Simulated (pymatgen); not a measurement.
# Site occupancy in a powder pattern: Te for S in Rb₄V₂S₄O₁₉

Rb₄V₂S₄O₁₉, triclinic, space group P1̄ (No. 2), a = 8.030 Å, b = 11.059 Å, c = 12.291 Å, α = 77.9°, β = 76.5° and γ = 71.9° (computed by DFT). Kinematic patterns for neutrons of 1.225 Å, with 30 % of the S atoms replaced at random by Te. Each pattern is scaled to its strongest line.

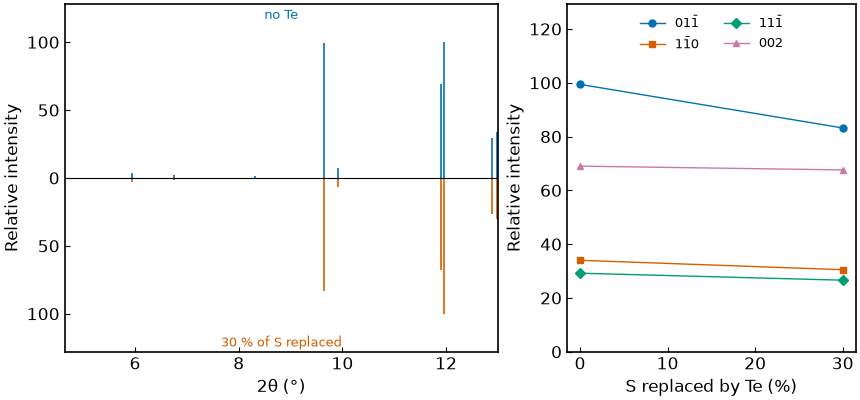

(011̄) at 9.65° changes most, from 99 % of the strongest line to 83 %. The cell was kept fixed, so the lines stay where they are; in a real solid solution the lattice constants would change too and shift them. The structure is taken as given: this run doesn't tell whether it is the form that the compound takes at room conditions.

What the underlying runs cost (pymatgen, neutron powder pattern, Rb4V2S4O19): 2 runs, 3 to 3.3 s each, on 1 thread of Arm Neoverse N1, shared host.
